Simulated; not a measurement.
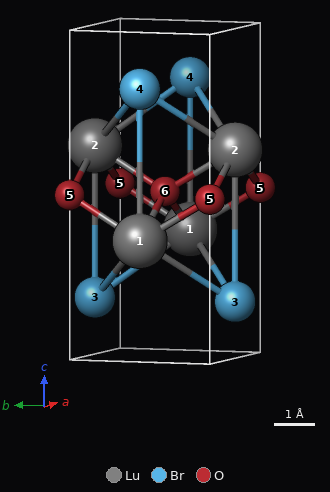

Fig. 1: The structure (ball-and-stick view of the cell of the calculation, seen at an oblique angle; atoms are numbered from 1 in the order of the input). An atom can appear more than once, as a periodic image.

Run report: LuBrO, single-point calculation

The run: single-point calculation of LuBrO (6 atoms in the cell). Method and program: DFT PBE, scalar-relativistic, plane waves, PAW, no spin polarisation.

The structure derives from an entry of the Crystallography Open Database. Figures and captions count atoms from 1; the log counts them from 0 in places.

**Input file**
```yaml
crystal:
  lattice:
    - [3.7646, 0.0, 0.0]
    - [0.0, 3.7646, 0.0]
    - [0.0, 0.0, 8.354]
  atoms:
    - { symbol: Lu, position: [0.0, 0.5, 0.36724] }
    - { symbol: Lu, position: [0.5, 0.0, 0.63276] }
    - { symbol: Br, position: [0.5, 0.0, 0.1718] }
    - { symbol: Br, position: [0.0, 0.5, 0.8282] }
    - { symbol: O, position: [0.0, 0.0, 0.5] }
    - { symbol: O, position: [0.5, 0.5, 0.5] }
basis:
  ecutwfc: 420
  fft_grid_basis: typed
kpoints:
  mp_grid: { grid: [8, 8, 4] }
hamiltonian:
  xc: pbe
  pseudopotentials: { kind: paw }
scf:
  occupations: { method: gaussian, width: 0.05 }
  n_extra_bands: 6
output:
  forces: true
  stress: false
  eigenvalues: true
  bader: false
  write_density: false
  volumetric_format: npy
  band_densities:
    - { e_range: [-2.69, -2.08] }
    - { e_range: [2.08, 2.69] }
    - { e_range: [-6.48, -5.01] }
    - { e_range: [-5.01, -3.55] }
    - { e_range: [-6.49, -2.06] }
    - { e_range: [-15.72, -15.1] }
    - { e_range: [-18.84, -17.84] }
  dos:
    e_range: [-30, 8]
    de: 0.02
    method: { smearing: { sigma: 0.03, scheme: gaussian } }
    projected: { site_lists: { Br: [Br], Lu: [Lu], O: [O] } }
checkpoint:
  read: start.run
  write: ck
  compress: false
  write_wavefunctions: false
  write_every: 100000
```

Machine: 2 threads of Arm Neoverse N1, 98 GiB of memory available, shared host.

Launched with:
```bash
dft run input.yaml --threads 2 --pin off --max-ram 4096MiB --backend cpu --events-out ev --progress --plain --runs-dir out
```

**What the program printed**
```
Lu: projections on atomic orbitals take those of the free atom [Kr 4d10] 4f14 5s2 5p6 5d1 6s2, of charge +0.00 (hamiltonian.pseudopotentials.projection_atoms); the dataset's partial waves leave at most 5.1e-5 of an orbital's norm unspanned inside its sphere
scf.n_extra_bands = 6 over 38 filled bands (N_el = 76.0): the run solves 44 bands
Engine: dft, aarch64-unknown-linux-gnu
Pseudopotentials: kind: paw
Pseudopotential: Lu, paw, valence charge 25, recommended cutoff 420 eV (normal), Lu.paw
Pseudopotential: Br, paw, valence charge 7, recommended cutoff 420 eV (normal), Br.paw
Pseudopotential: O, paw, valence charge 6, recommended cutoff 420 eV (normal), O.paw
Functional definition: PBE
  parameter kappa = 0.804
  parameter beta = 0.06672455060314922
  exchange = pbe_x(kappa = kappa, mu = beta*pi^2/3)
  correlation = pbe_c(beta = beta)
Crystal: 6 atoms, lattice volume = 118.395 Å³
Basis set: ecut = 420 eV, 2331 PW (Γ), exchange–correlation on 54×54×120 points (8 copies of the dense FFT grid, shifted against one another)
Bands: 44, of which v1, the nominal top of the filled ones, is band 38 counted from 1 (37 counted from 0)
Symmetry: 16 space group operations
Space group: P4/nmm (ITA 129), of the structure as read, at distance tolerance 4.9e-5 Å
k-points: 45 of 256
Non-local potential: Lu, projectors of the file, l = 0: 3, l = 1: 2, l = 2: 2, l = 3: 3
Non-local potential: Br, projectors of the file, l = 0: 2, l = 1: 2, l = 2: 2
Non-local potential: O, projectors of the file, l = 0: 2, l = 1: 2, l = 2: 1
PAW form: soft (Blöchl's): semilocal exchange-correlation on the pseudo side does not see the compensation charge
PAW one-centre angular grid: Lu, 590 points (default); XC on 64 Gauss nodes
PAW one-centre angular grid: Br, 110 points (default); XC on 64 Gauss nodes
PAW one-centre angular grid: O, 110 points (default); XC on 64 Gauss nodes
Initial density: read from a saved state, or passed on in memory by an earlier SCF of this step, an earlier step, the calling program or the single point that the run made first
Stability of the state it starts from, as read at its close in the unpolarized treatment: not read negative (Ritz values of 1 − χ₀K, real part plus size of imaginary part, from 1.1 to 1.3, by its mixing steps under the symmetry group of the SCF that read it)
Initial wavefunctions: pseudopotential atomic-orbital guess
Functional: x = pbe(κ = 0.804, μ = 0.2195149727645171), c = pbe(β = 0.06672455060314922)
iter 1 solved again at ethr=2.24e-7 eV; its pass at ethr=3.10e-3 eV (dr2=1.70e-4 eV) is discarded
SCF iter   1: F=—  HF=-36177.999624 eV  |F-HF|=—  |Δ(HF+E_count)|=         —  Δρ=1.16e-5  dr2=9.98e-8  ethr=2.24e-7  ⟨swp⟩=4.0  Hψ=16855  notcnv=0
eigensolver tolerance schedule: the retry pair's looser diagonalisation over-reported the residual by 1707.50 of it (diagonalisation noise at 0.14 of the residual, at the tolerance the schedule requests for it); recorded, not acted on — ethr = c·dr2/N_el stays at c = 1.0e-1
preconditioner: auto → Resta (q_TF=auto, 2.534 Å⁻¹)  ε∞=5.6  [insulator: Δε(μ)=4.182 eV  Ē_g=13.471 eV  σ=0.050 eV  W_gap=1.00  n_scr=38 (ndim 8)  ℏωp=29.0 eV  f_vac=0.097  D(μ)=0.00/eV (n_scr^D=0)  ε∞_Penn≈5.6]
SCF iter   2: F=—  HF=-36177.999621 eV  |F-HF|=—  |Δ(HF+E_count)|=   2.88e-6  Δρ=5.33e-6  dr2=2.40e-8  ethr=1.31e-10  ⟨swp⟩=12.0  Hψ=14540  notcnv=0
SCF iter   3: F=-36177.999621 eV  HF=-36177.999621 eV  |F-HF|=3.32e-9  |Δ(HF+E_count)|=  4.51e-10  Δρ=2.55e-6  dr2=6.12e-9  ethr=3.16e-11  ⟨swp⟩=3.0  Hψ=8328  notcnv=0
SCF 1 converged in 3 iterations: F = -36177.999621 eV  dr2 = 6.12e-9
  greatest PAW one-centre occupation: 0.998 electrons in one spin orbital (limit 2), on the Lu atom at site 1 (counted from 0), in its partial waves of l = 0
NSCF: frozen V_eff on 4 k-points
SCF converged after 3 iterations
Free energy (F): -36177.999621 eV
Harris-Foulkes:  -36177.999621 eV  (|F-HF|=3.32e-9)
Internal energy: -36177.999621 eV  (E = F + TS)
E sigma→0 (E₀):  -36177.999621 eV
Fermi energy:    10.262587 eV
--- Per-component energies (eV) ---
  E_band       = -125.610426
  E_kinetic    = 1459.708089
  E_local      = -21455.737813  (includes V_loc(G=0)·N_el)
  E_nonlocal   = 1390.455797
  E_hartree    = 9392.585788
  E_xc         = -1116.943746
  E_vxc        = -917.448827  (∫ρ·V_xc dr)
  E_paw        = -19557.699134  (= ΣΔE_a)
  E_vpaw       = 612.235970  (= ΣTr[D̂ρ^β])
  E_aug_tail   = 0.004998  (compensation charges beyond the density's cutoff)
  E_ewald      = -6290.373600
  E_smearing   = -0.000000  (= −TS)
  E_closure    = 0.000000  (closes the sum)
  Σ components = -36177.999621   (vs F -36177.999621, Δ=0.00e0)
--- Forces (eV/Å), atoms counted from 1 ---
  atom   1  Lu    -0.00000000     0.00000000    -0.07598363
  atom   2  Lu     0.00000000     0.00000000     0.07598363
  atom   3  Br    -0.00000000     0.00000000    -0.08795646
  atom   4  Br     0.00000000     0.00000000     0.08795646
  atom   5  O      0.00000000     0.00000000     0.00000000
  atom   6  O     -0.00000000     0.00000000     0.00000000
  max |Σ_I F_I| component: 5.55e-17 eV/Å
--- Band table (eV; the first three rows and the last of 45) ---
  k-point 0: bands = ["-45.6964", "-45.6714", "-16.8840", "-16.4541", "-16.4541", "-16.4352", "-16.2916", "-16.2916", "-8.5490", "-8.0040", "-5.3423", "-5.1886", "3.9888", "4.6549", "4.6549", "5.1287", "5.4113", "5.4113", "5.4636", "5.6269", "5.6348", "5.6545", "5.6545", "5.6781", "5.6781", "5.6832", "5.7120", "5.7264", "5.7264", "5.8512", "6.1012", "7.1840", "7.1840", "7.3128", "7.3128", "8.0698", "8.0698", "8.1716", "12.3536", "12.4166", "13.6264", "13.8491", "14.7475", "15.4220"]
  k-point 1: bands = ["-45.6964", "-45.6714", "-16.8839", "-16.4540", "-16.4540", "-16.4353", "-16.2916", "-16.2916", "-8.5478", "-8.0039", "-5.3916", "-5.1381", "3.8874", "4.6552", "4.6552", "5.1287", "5.4101", "5.4101", "5.5199", "5.6173", "5.6269", "5.6532", "5.6532", "5.6785", "5.6785", "5.6832", "5.7121", "5.7282", "5.7282", "5.8509", "6.3961", "7.0812", "7.0812", "7.4761", "7.4761", "7.8381", "8.0068", "8.0068", "12.3977", "12.7081", "13.6913", "13.8505", "14.7738", "15.4184"]
  k-point 2: bands = ["-45.6964", "-45.6714", "-16.8839", "-16.4540", "-16.4540", "-16.4354", "-16.2916", "-16.2916", "-8.5466", "-8.0039", "-5.4262", "-5.1023", "3.8002", "4.6553", "4.6553", "5.1287", "5.4089", "5.4089", "5.5677", "5.5912", "5.6269", "5.6520", "5.6520", "5.6788", "5.6788", "5.6832", "5.7122", "5.7300", "5.7300", "5.8507", "7.0287", "7.0287", "7.0313", "7.1763", "7.6215", "7.6215", "7.9111", "7.9111", "12.5399", "12.8892", "13.7662", "13.8520", "15.0545", "15.3063"]
  k-point 44: bands = ["-45.6758", "-45.6758", "-16.8893", "-16.8893", "-16.5428", "-16.5428", "-16.3910", "-16.3910", "-7.6119", "-7.6119", "-4.8679", "-4.8679", "3.8556", "3.8556", "5.2369", "5.2369", "5.3796", "5.3796", "5.4673", "5.4673", "5.6105", "5.6105", "5.6391", "5.6391", "5.6825", "5.6825", "5.6832", "5.6832", "5.7020", "5.7020", "5.9701", "5.9701", "7.1272", "7.1272", "7.3571", "7.3571", "7.5341", "7.5341", "13.0372", "13.0372", "14.4406", "14.4406", "14.6151", "14.6151"]
--- Band densities, each state counted as filled ---
  window                                       electrons  max residual (eV)  cut levels
  e_range: [-2.69, -2.08]                       3.101562             2.3e-6           0
  e_range: [2.08, 2.69]                         0.250000             2.2e-4           0
  e_range: [-6.48, -5.01]                       8.828125             2.3e-6           0
  e_range: [-5.01, -3.55]                      31.882812             2.3e-6           0
  e_range: [-6.49, -2.06]                      52.000000             2.3e-6           0
  e_range: [-15.72, -15.1]                      4.000000             3.2e-7           0
  e_range: [-18.84, -17.84]                     4.000000             2.3e-6           0
```

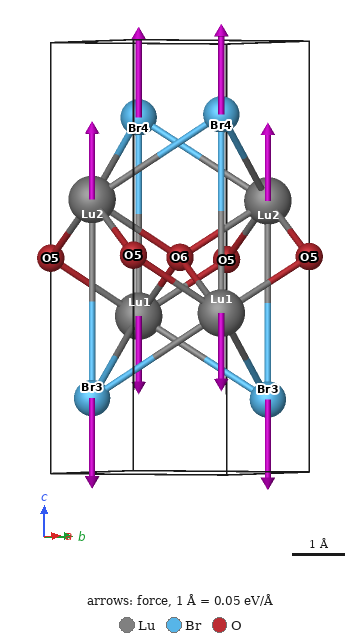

Fig. 2: Forces on the atoms as pink arrows (ball-and-stick view of the cell of the calculation, seen at an oblique angle; atoms are numbered from 1 in the order of the input). The largest act on Br3, Br4 (0.09 eV/Å); Lu1, Lu2 (0.08 eV/Å). The geometry is not a stationary point of this energy.

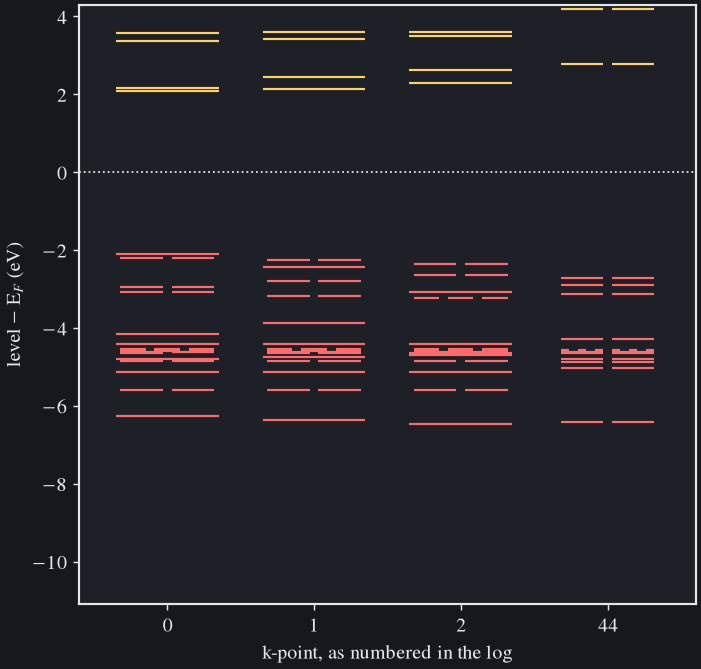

Fig. 3: Kohn–Sham levels near the Fermi level (dotted) at the few k-points that the log prints; levels within 0.02 eV of each other stand side by side. Among these points the highest filled and lowest empty levels are 4.18 eV apart, which is the gap on the mesh.

**Key numbers**

- outcome: converged
- space group (tolerance 0.01 Å): P4/nmm (129)
- electrons treated: 76
- free energy: −36177.9996 eV
- Fermi energy: 10.263 eV
- gap on the k-point mesh: 4.18 eV
- largest force (length of the vector): 0.088 eV/Å
- wall time: 20 s (CPU time 38 s)
- peak memory: 0.48 GiB
